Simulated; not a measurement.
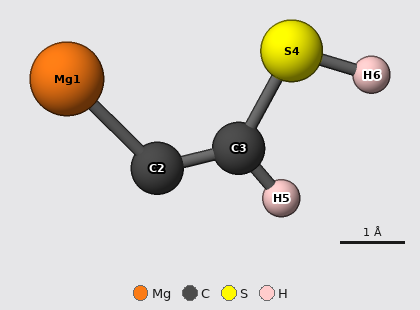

Figure 1. The input geometry (ball-and-stick view, seen at a tilt; atoms are numbered from 1 in the order of the input). Sticks mark near contacts. Bond lengths as drawn: C–C 1.32 Å, C–H 1.10 Å, C–Mg 2.12 Å, C–S 1.77 Å and H–S 1.35 Å.

Single-point calculation, with input and output: C₂H₂MgS

System: C₂H₂MgS.
Method: RKS B3LYP-D4/def2-TZVPP.

The geometry comes from this level: PBE0-D4/def2-TZVP.

The input:
```yaml
crystal:
  periodic: [false, false, false]
  atoms:
    - {symbol: Mg, position_ang: [-0.550441, 0.259576, -1.786294]}
    - {symbol: C, position_ang: [-0.748328, -0.063769, 0.294713]}
    - {symbol: C, position_ang: [0.295937, -0.318071, 1.055371]}
    - {symbol: S, position_ang: [2.004378, -0.454898, 0.615575]}
    - {symbol: H, position_ang: [0.108604, -0.473254, 2.123258]}
    - {symbol: H, position_ang: [2.501179, -0.713310, 1.840394]}
basis:
  gaussian: {orbitals: def2-TZVPP}
hamiltonian: {xc: {name: B3LYP}, dispersion: d4}
```

Launch command:
```bash
dft run in.yaml --threads 2 --pin off --events-out ev --progress --plain --max-ram 4352MiB
```

Log:
```
Functional definition: B3LYP
  name "B3LYP"
  cite "Stephens, Devlin, Chabalowski & Frisch, J. Phys. Chem. 98, 11623 (1994) doi:10.1021/j100096a001"
  cite "Becke, Phys. Rev. A 38, 3098 (1988) doi:10.1103/PhysRevA.38.3098"
  cite "Lee, Yang & Parr, Phys. Rev. B 37, 785 (1988) doi:10.1103/PhysRevB.37.785"
  cite "Vosko, Wilk & Nusair, Can. J. Phys. 58, 1200 (1980) doi:10.1139/p80-159"
  parameter a0 = 0.2
  parameter ax = 0.72
  parameter ac = 0.81
  exchange = (1 - a0 - ax)*slater_x + ax*b88_x + a0*exact_x
  correlation = (1 - ac)*vwn_rpa_c + ac*lyp_c
1062 factors; their error is unknown
mean field evaluation 1: about -18364.9002 eV, gradient 7.9e1 eV
mean field evaluation 2: about -18161.4385 eV, gradient 2.0e2 eV
mean field evaluation 4: about -18381.5747 eV, gradient 3.2e1 eV
mean field evaluation 8: about -18385.0348 eV, gradient 3.9e-1 eV
mean field evaluation 16: about -18385.0598 eV, gradient 7.3e-4 eV
mean field -18385.05979903 eV, -675.6384857732 hartree, gradient 3.3e-5 eV, S^2 0.000000; 0 other end points of the search recorded, 0 dependent functions left out
reference -18385.06004209 eV, -675.6384947054 hartree; 21, 21 occupied and 143, 143 virtual orbitals, 1062 factors
Total energy: -18385.35033698 eV, -675.6491628458 hartree
```

Results in brief:

| quantity | value |
| --- | --- |
| outcome | converged |
| total energy | −18385.3503 eV |
| mean-field energy | −18385.0600 eV |
| dispersion energy | −0.2903 eV |
| SCF solution under orbital rotations | stable |
| hardware | 2 threads of Arm Neoverse V2, 23 GiB of memory available, shared host |
| wall time | 2.7 s (CPU time 5.1 s) |
| peak memory | 0.34 GiB |
